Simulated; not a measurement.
# Si₂H₆ (singlet): correlated methods under varied settings at distance Si1–H5 along a hydrogen transfer = 1.485 Å

What do other methods and options give for Si₂H₆ (singlet) at this geometry, and how long do they take?

Method: the settings change from run to run; program: unnamed code, Gaussian basis.

7 further runs of the same task are left out: 1 for a known fault of the program, 5 that didn't finish, 1 set aside as unsound or not needed.

### 1 What is computed

The geometry derives from fragments relaxed apart (PBE0/def2-TZVP) and kept rigid, so it is no stationary point. A hydrogen atom is moved between rigid fragments.

8 atoms, charge 0, spin multiplicity 1.

Atoms are counted from 1 here; the program's logs count them from 0.

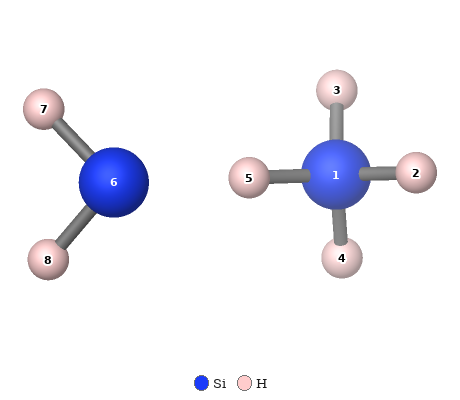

The structure; silicon blue, hydrogen pink; atoms are numbered from 1 in the order of the file.

As a file:

```xyz
8
H6Si2
Si   -1.8578    0.0283    0.0000
H    -2.3527    1.4280    0.0000
H    -2.3527   -0.6715    1.2122
H    -2.3527   -0.6715   -1.2122
H    -0.3732    0.0283    0.0000
Si    1.9412    0.0283    0.0000
H     2.5534   -0.8460    1.0900
H     2.5534   -0.8460   -1.0900
```

### 2 MP2 on RHF/cc-pVDZ

Input file in.yaml:

```yaml
crystal:
  periodic: [false, false, false]
  atoms:
    - {symbol: Si, position_ang: [-1.857791, 0.028327, 0.000001]}
    - {symbol: H, position_ang: [-2.352663, 1.428035, 0.000001]}
    - {symbol: H, position_ang: [-2.352662, -0.671527, 1.212184]}
    - {symbol: H, position_ang: [-2.352663, -0.671527, -1.212182]}
    - {symbol: H, position_ang: [-0.373176, 0.028327, 0.000000]}
    - {symbol: Si, position_ang: [1.941209, 0.028327, -0.000001]}
    - {symbol: H, position_ang: [2.553390, -0.845957, 1.090012]}
    - {symbol: H, position_ang: [2.553389, -0.845957, -1.090013]}
basis:
  gaussian: {orbitals: cc-pVDZ}
magnetization: {spin_polarized: false}
correlation: {method: mp2, electrons: valence}
```

The run is started by

```console
$ dft run in.yaml --threads 1 --pin off --events-out ev --progress --plain --max-ram 2393MiB
```

Log:

```text
Functional definition: HF
  name "HF"
  cite "Fock, Z. Phys. 61, 126 (1930) doi:10.1007/BF01340294"
  parent pbe
  exchange = exact_x
  correlation = 0
624 factors; integrals over basis functions are off by at most 1.2e-3 eV
mean field evaluation 1: about -15815.6615 eV, gradient 1.2e1 eV
mean field evaluation 2: about -15815.6640 eV, gradient 1.2e1 eV
mean field evaluation 4: about -15816.6287 eV, gradient 5.7e-1 eV
mean field evaluation 8: about -15816.6313 eV, gradient 5.7e-4 eV
mean field -15816.63125300 eV, -581.2504776500 hartree, gradient 1.1e-6 eV, S^2 0.000000; 0 other end points of the search recorded, 0 dependent functions left out; unrestricted orbitals would lower it
10 core orbitals not correlated: weight in the atoms' cores, before any rotation towards them, 1.000 or more for the frozen orbitals, at most 0.000 for the correlated occupied ones
reference -15816.63125300 eV, -581.2504776500 hartree; 7, 7 occupied and 49, 49 virtual orbitals, 624 factors
second order -5.71106557 eV of doubles, -0.00000000 eV of singles
Total energy: -15822.34231857 eV, -581.4603554385 hartree
```

It took 0.6 s on 1 thread of Arm Neoverse V1, shared host.

### 3 BCCD on RHF/cc-pVDZ

in.yaml: that of step 2 with these lines changed.

```diff
@@ -14,2 +14,3 @@
 magnetization: {spin_polarized: false}
-correlation: {method: mp2, electrons: valence}
+correlation: {method: bccd, electrons: valence}
+output: {forces: true}
```

The command is unchanged.

Log (excerpt; [...] marks lines left out):

```text
Functional definition: HF
  name "HF"
  cite "Fock, Z. Phys. 61, 126 (1930) doi:10.1007/BF01340294"
  parent pbe
[...]
624 factors; integrals over basis functions are off by at most 1.2e-3 eV
[...]
mean field -15816.63125300 eV, -581.2504776500 hartree, gradient 1.1e-6 eV, S^2 0.000000; 0 other end points of the search recorded, 0 dependent functions left out; unrestricted orbitals would lower it
10 core orbitals not correlated: weight in the atoms' cores, before any rotation towards them, 1.000 or more for the frozen orbitals, at most 0.000 for the correlated occupied ones
reference -15816.63125300 eV, -581.2504776500 hartree; 7, 7 occupied and 49, 49 virtual orbitals, 624 factors
second order -5.71106557 eV of doubles, -0.00000000 eV of singles
cycle   1  -6.85796661 eV  change    -1.1e0 eV  update   8.3e-2
[...]
cycle  13  -7.28415520 eV  change   -2.5e-6 eV  update   2.1e-6
[...]
Total energy: -15823.91540820 eV, -581.5181654162 hartree
Atom 0 at    -1.857791     0.028327     0.000001 Å, force    -0.445882    -0.076442     0.000000 eV/Å
Atom 1 at    -2.352663     1.428035     0.000001 Å, force     0.041138     0.099415    -0.000000 eV/Å
Atom 2 at    -2.352662    -0.671527     1.212184 Å, force    -0.018888    -0.057625     0.089116 eV/Å
Atom 3 at    -2.352663    -0.671527    -1.212182 Å, force    -0.018888    -0.057625    -0.089116 eV/Å
Atom 4 at    -0.373176     0.028327     0.000000 Å, force    -0.026704    -0.119857    -0.000000 eV/Å
Atom 5 at     1.941209     0.028327    -0.000001 Å, force     0.813228     0.622170     0.000000 eV/Å
Atom 6 at     2.553390    -0.845957     1.090012 Å, force    -0.172002    -0.205018     0.156741 eV/Å
Atom 7 at     2.553389    -0.845957    -1.090013 Å, force    -0.172002    -0.205018    -0.156741 eV/Å
Dipole moment:    -0.146122    -0.013391    -0.000000 e Å
```

It took 4.4 s on 1 thread of Arm Neoverse V1, shared host.

From the report: correlation -7.2842 eV; largest double amplitude 0.09.

### 4 CISD/6-31++G**

in.yaml: that of step 3 with these lines changed.

```diff
@@ -12,5 +12,3 @@
 basis:
-  gaussian: {orbitals: cc-pVDZ}
-magnetization: {spin_polarized: false}
-correlation: {method: bccd, electrons: valence}
-output: {forces: true}
+  gaussian: {orbitals: "6-31++G**"}
+correlation: {active_space: {ras: {orbitals: [7, 0, 65], electrons: 14, max_holes: 2, max_particles: 2}, fixed_orbitals: true}}
```

Launched as before.

Log:

```text
Functional definition: HF
  name "HF"
  cite "Fock, Z. Phys. 61, 126 (1930) doi:10.1007/BF01340294"
  parent pbe
  exchange = exact_x
  correlation = 0
724 factors; integrals over basis functions are off by at most 1.7e-3 eV
mean field evaluation 1: about -15814.8294 eV, gradient 1.2e1 eV
mean field evaluation 2: about -15814.8620 eV, gradient 1.2e1 eV
mean field evaluation 4: about -15815.9377 eV, gradient 5.5e-1 eV
mean field evaluation 8: about -15815.9416 eV, gradient 1.7e-3 eV
mean field -15815.94156395 eV, -581.2251320448 hartree, gradient 3.6e-6 eV, S^2 0.000000; 0 other end points of the search recorded, 0 dependent functions left out
reference -15815.94156395 eV, -581.2251320448 hartree; 17, 17 occupied and 65, 65 virtual orbitals, 724 factors
state -15822.01492668 eV, -581.4483240085 hartree
Total energy: -15822.01492668 eV, -581.4483240085 hartree
```

Run time: 6.5 s. Hardware: 1 thread of Arm Neoverse V1, shared host; peak memory 0.28 GiB.

From the report: 149,884 determinants.

### 5 CCSD on RHF/cc-pVDZ

in.yaml: that of step 4 with these lines changed.

```diff
@@ -12,3 +12,5 @@
 basis:
-  gaussian: {orbitals: "6-31++G**"}
-correlation: {active_space: {ras: {orbitals: [7, 0, 65], electrons: 14, max_holes: 2, max_particles: 2}, fixed_orbitals: true}}
+  gaussian: {orbitals: cc-pVDZ}
+magnetization: {spin_polarized: false}
+correlation: {method: ccsd, electrons: outside_noble_gas}
+accuracy: high
```

Launched as before.

Log (excerpt; [...] marks lines left out):

```text
Functional definition: HF
  name "HF"
  cite "Fock, Z. Phys. 61, 126 (1930) doi:10.1007/BF01340294"
  parent pbe
[...]
1512 factors; integrals over basis functions are off by at most 3.8e-9 eV
[...]
mean field -15816.63131224 eV, -581.2504798271 hartree, gradient 2.0e-8 eV, S^2 0.000000; 0 other end points of the search recorded, 0 dependent functions left out; unrestricted orbitals would lower it
10 core orbitals not correlated: weight in the atoms' cores, before any rotation towards them, 1.000 or more for the frozen orbitals, at most 0.000 for the correlated occupied ones
reference -15816.63131224 eV, -581.2504798271 hartree; 7, 7 occupied and 49, 49 virtual orbitals, 1512 factors
second order -5.71113680 eV of doubles, -0.00000000 eV of singles
cycle   1  -6.84523223 eV  change    -1.1e0 eV  update   8.3e-2
[...]
cycle  23  -7.28972942 eV  change   4.0e-10 eV  update   1.5e-9
Total energy: -15823.92104166 eV, -581.5183724421 hartree
```

Run time: 3.2 s. Hardware: 1 thread of Arm Neoverse V1, shared host.

From the report: correlation -7.2897 eV; T1 0.013; largest double amplitude 0.09.

### 6 CCSD on RHF/cc-pVDZ

in.yaml: that of step 5 with these lines changed.

```diff
@@ -15,2 +15,2 @@
 correlation: {method: ccsd, electrons: outside_noble_gas}
-accuracy: high
+output: {forces: true}
```

Launched as before.

Log (excerpt; [...] marks lines left out):

```text
Functional definition: HF
  name "HF"
  cite "Fock, Z. Phys. 61, 126 (1930) doi:10.1007/BF01340294"
  parent pbe
[...]
624 factors; integrals over basis functions are off by at most 1.2e-3 eV
[...]
mean field -15816.63125300 eV, -581.2504776500 hartree, gradient 1.1e-6 eV, S^2 0.000000; 0 other end points of the search recorded, 0 dependent functions left out; unrestricted orbitals would lower it
10 core orbitals not correlated: weight in the atoms' cores, before any rotation towards them, 1.000 or more for the frozen orbitals, at most 0.000 for the correlated occupied ones
reference -15816.63125300 eV, -581.2504776500 hartree; 7, 7 occupied and 49, 49 virtual orbitals, 624 factors
second order -5.71106557 eV of doubles, -0.00000000 eV of singles
cycle   1  -6.84524180 eV  change    -1.1e0 eV  update   8.3e-2
[...]
cycle  13  -7.28974806 eV  change   -2.8e-6 eV  update   2.3e-6
[...]
Total energy: -15823.92100106 eV, -581.5183709499 hartree
Atom 0 at    -1.857791     0.028327     0.000001 Å, force    -0.445941    -0.076819     0.000000 eV/Å
Atom 1 at    -2.352663     1.428035     0.000001 Å, force     0.040892     0.100044     0.000000 eV/Å
Atom 2 at    -2.352662    -0.671527     1.212184 Å, force    -0.019080    -0.057811     0.089487 eV/Å
Atom 3 at    -2.352663    -0.671527    -1.212182 Å, force    -0.019080    -0.057811    -0.089487 eV/Å
Atom 4 at    -0.373176     0.028327     0.000000 Å, force    -0.023614    -0.119618     0.000000 eV/Å
Atom 5 at     1.941209     0.028327    -0.000001 Å, force     0.809028     0.624378     0.000000 eV/Å
Atom 6 at     2.553390    -0.845957     1.090012 Å, force    -0.171103    -0.206182     0.158180 eV/Å
Atom 7 at     2.553389    -0.845957    -1.090013 Å, force    -0.171103    -0.206182    -0.158180 eV/Å
Dipole moment:    -0.146375    -0.013451    -0.000000 e Å
```

It took 3.4 s on 1 thread of Arm Neoverse V1, shared host.

From the report: correlation -7.2897 eV; T1 0.013; largest double amplitude 0.09.

### 7 CCSDT on UHF/6-31G

in.yaml: that of step 6 with these lines changed.

```diff
@@ -12,5 +12,4 @@
 basis:
-  gaussian: {orbitals: cc-pVDZ}
-magnetization: {spin_polarized: false}
-correlation: {method: ccsd, electrons: outside_noble_gas}
-output: {forces: true}
+  gaussian: {orbitals: 6-31G}
+magnetization: {spin_polarized: true, initial_magnetization: 0}
+correlation: {method: ccsdt, electrons: valence}
```

The command is unchanged.

Log (excerpt; [...] marks lines left out):

```text
Functional definition: HF
  name "HF"
  cite "Fock, Z. Phys. 61, 126 (1930) doi:10.1007/BF01340294"
  parent pbe
[...]
843 factors; integrals over basis functions are off by at most 1.3e-7 eV
[...]
mean field -15813.50412329 eV, -581.1355577527 hartree, gradient 2.0e-6 eV, S^2 0.216933; 5 other end points of the search recorded, 0 dependent functions left out
determinant -15813.50412329 eV, -581.1355577527 hartree, with singles and doubles -15817.57780617 eV, -581.2852628374 hartree
determinant -15812.05860977 eV, -581.0824361109 hartree, with singles and doubles -15816.27574315 eV, -581.2374129040 hartree
determinant -15813.48104833 eV, -581.1347097636 hartree, with singles and doubles -15817.59418662 eV, -581.2858648079 hartree
determinant -15813.50412329 eV, -581.1355577527 hartree, with singles and doubles -15817.59169682 eV, -581.2857733093 hartree
determinant -15813.48104833 eV, -581.1347097636 hartree, with singles and doubles -15817.59390645 eV, -581.2858545120 hartree
10 core orbitals not correlated: weight in the atoms' cores, before any rotation towards them, 1.000 or more for the frozen orbitals, at most 0.000 for the correlated occupied ones
reference -15813.48104833 eV, -581.1347097636 hartree; 7, 7 occupied and 21, 21 virtual orbitals, 843 factors
second order -2.95758390 eV of doubles, -0.00000000 eV of singles
cycle   1  -3.71724567 eV  change   -7.6e-1 eV  update   7.9e-2
[...]
cycle  16  -4.17680050 eV  change    1.1e-6 eV  update   5.7e-7
Total energy: -15817.65784883 eV, -581.2882043510 hartree
```

Wall time 8.5 s (1 thread of Arm Neoverse V1, shared host).

From the report: ⟨S²⟩ of the determinant 0.000 (pure singlet: 0.00); correlation -4.1768 eV; T1 0.010; largest double amplitude 0.10.

### 8 CCSD on UHF/cc-pVDZ

in.yaml: that of step 7 with these lines changed.

```diff
@@ -12,4 +12,5 @@
 basis:
-  gaussian: {orbitals: 6-31G}
+  gaussian: {orbitals: cc-pVDZ}
 magnetization: {spin_polarized: true, initial_magnetization: 0}
-correlation: {method: ccsdt, electrons: valence}
+correlation: {method: ccsd, electrons: valence}
+output: {forces: true}
```

Same command.

Log (excerpt; [...] marks lines left out):

```text
Functional definition: HF
  name "HF"
  cite "Fock, Z. Phys. 61, 126 (1930) doi:10.1007/BF01340294"
  parent pbe
[...]
624 factors; integrals over basis functions are off by at most 1.2e-3 eV
[...]
mean field -15816.68092202 eV, -581.2523029527 hartree, gradient 3.9e-6 eV, S^2 0.299956; 5 other end points of the search recorded, 0 dependent functions left out
determinant -15816.68092202 eV, -581.2523029527 hartree, with singles and doubles -15823.89785783 eV, -581.5175204522 hartree
determinant -15815.14590247 eV, -581.1958920248 hartree, with singles and doubles -15822.21333034 eV, -581.4556152086 hartree
determinant -15816.63125300 eV, -581.2504776500 hartree, with singles and doubles -15823.92103722 eV, -581.5183722789 hartree
determinant -15816.68092202 eV, -581.2523029527 hartree, with singles and doubles -15823.91283642 eV, -581.5180709050 hartree
[...]
cycle   1  -7.28975390 eV  change    1.2e-5 eV  update   3.3e-6
[...]
cycle   3  -7.28974422 eV  change    2.8e-6 eV  update   9.3e-7
[...]
Total energy: -15823.92099722 eV, -581.5183708089 hartree
Atom 0 at    -1.857791     0.028327     0.000001 Å, force    -0.445941    -0.076819     0.000000 eV/Å
Atom 1 at    -2.352663     1.428035     0.000001 Å, force     0.040890     0.100044    -0.000000 eV/Å
Atom 2 at    -2.352662    -0.671527     1.212184 Å, force    -0.019079    -0.057812     0.089487 eV/Å
Atom 3 at    -2.352663    -0.671527    -1.212182 Å, force    -0.019079    -0.057812    -0.089487 eV/Å
Atom 4 at    -0.373176     0.028327     0.000000 Å, force    -0.023613    -0.119616     0.000000 eV/Å
Atom 5 at     1.941209     0.028327    -0.000001 Å, force     0.809029     0.624377     0.000000 eV/Å
Atom 6 at     2.553390    -0.845957     1.090012 Å, force    -0.171103    -0.206181     0.158179 eV/Å
Atom 7 at     2.553389    -0.845957    -1.090013 Å, force    -0.171103    -0.206181    -0.158179 eV/Å
Dipole moment:    -0.146375    -0.013451    -0.000000 e Å
```

Wall time 19 s (1 thread of Arm Neoverse V1, shared host); peak memory 0.25 GiB.

From the report: ⟨S²⟩ of the determinant 0.000 (pure singlet: 0.00); correlation -7.2897 eV; T1 0.013; largest double amplitude 0.09.

### 9 CCSD(T) on UHF/cc-pVDZ

in.yaml: that of step 8 with these lines changed.

```diff
@@ -14,3 +14,3 @@
 magnetization: {spin_polarized: true, initial_magnetization: 0}
-correlation: {method: ccsd, electrons: valence}
-output: {forces: true}
+correlation: {method: ccsd_t, electrons: outside_noble_gas}
+scf: {lower_state_search: full}
```

Launched as before.

Log (excerpt; [...] marks lines left out):

```text
Functional definition: HF
  name "HF"
  cite "Fock, Z. Phys. 61, 126 (1930) doi:10.1007/BF01340294"
  parent pbe
[...]
624 factors; integrals over basis functions are off by at most 1.2e-3 eV
[...]
mean field -15816.68092202 eV, -581.2523029527 hartree, gradient 3.9e-6 eV, S^2 0.299956; 7 other end points of the search recorded, 0 dependent functions left out
determinant -15816.68092202 eV, -581.2523029527 hartree, with singles and doubles -15823.89785783 eV, -581.5175204522 hartree
determinant -15815.14590247 eV, -581.1958920248 hartree, with singles and doubles -15822.21333034 eV, -581.4556152086 hartree
determinant -15816.63125300 eV, -581.2504776500 hartree, with singles and doubles -15823.92103722 eV, -581.5183722789 hartree
determinant -15816.68092202 eV, -581.2523029527 hartree, with singles and doubles -15823.91283642 eV, -581.5180709050 hartree
determinant -15816.63125300 eV, -581.2504776500 hartree, with singles and doubles -15823.92101854 eV, -581.5183715926 hartree
10 core orbitals not correlated: weight in the atoms' cores, before any rotation towards them, 1.000 or more for the frozen orbitals, at most 0.000 for the correlated occupied ones
reference -15816.63125300 eV, -581.2504776500 hartree; 7, 7 occupied and 49, 49 virtual orbitals, 624 factors
second order -5.71106558 eV of doubles, -0.00000000 eV of singles
cycle   1  -7.28975390 eV  change    1.2e-5 eV  update   3.3e-6
cycle   2  -7.28974699 eV  change    6.9e-6 eV  update   1.8e-6
perturbative correction -0.14771933 eV, -0.0054285853 hartree
Total energy: -15824.06871932 eV, -581.5237994960 hartree
```

It took 14 s on 1 thread of Arm Neoverse V1, shared host.

From the report: ⟨S²⟩ of the determinant 0.000 (pure singlet: 0.00); correlation -7.4375 eV; T1 0.013; largest double amplitude 0.09.

### 10 The runs in one table

```csv
level,correlated,functions,energy (eV),time
MP2 on RHF/cc-pVDZ,valence,66,-15822.3423,0.6 s
BCCD on RHF/cc-pVDZ,valence,66,-15823.9154,4.4 s
CISD/6-31++G**,outside noble gas,82,-15822.0149,6.5 s
CCSD on RHF/cc-pVDZ,outside noble gas,66,-15823.9210,3.2 s
CCSD on RHF/cc-pVDZ,outside noble gas,66,-15823.9210,3.4 s
CCSDT on UHF/6-31G,valence,38,-15817.6578,8.5 s
CCSD on UHF/cc-pVDZ,valence,66,-15823.9210,19 s
CCSD(T) on UHF/cc-pVDZ,outside noble gas,66,-15824.0687,14 s
```

### 11 What came out

| quantity | value |
| --- | --- |
| runs | 8 |
| quickest | MP2 on RHF/cc-pVDZ, 0.6 s |
| slowest | CCSD on UHF/cc-pVDZ, 19 s |

In words: Total energies in different bases, with other cores or another treatment of relativity can't be set against each other. CCSD on UHF/cc-pVDZ took 32 times as long as MP2 on RHF/cc-pVDZ; the jobs differ in more than the method.
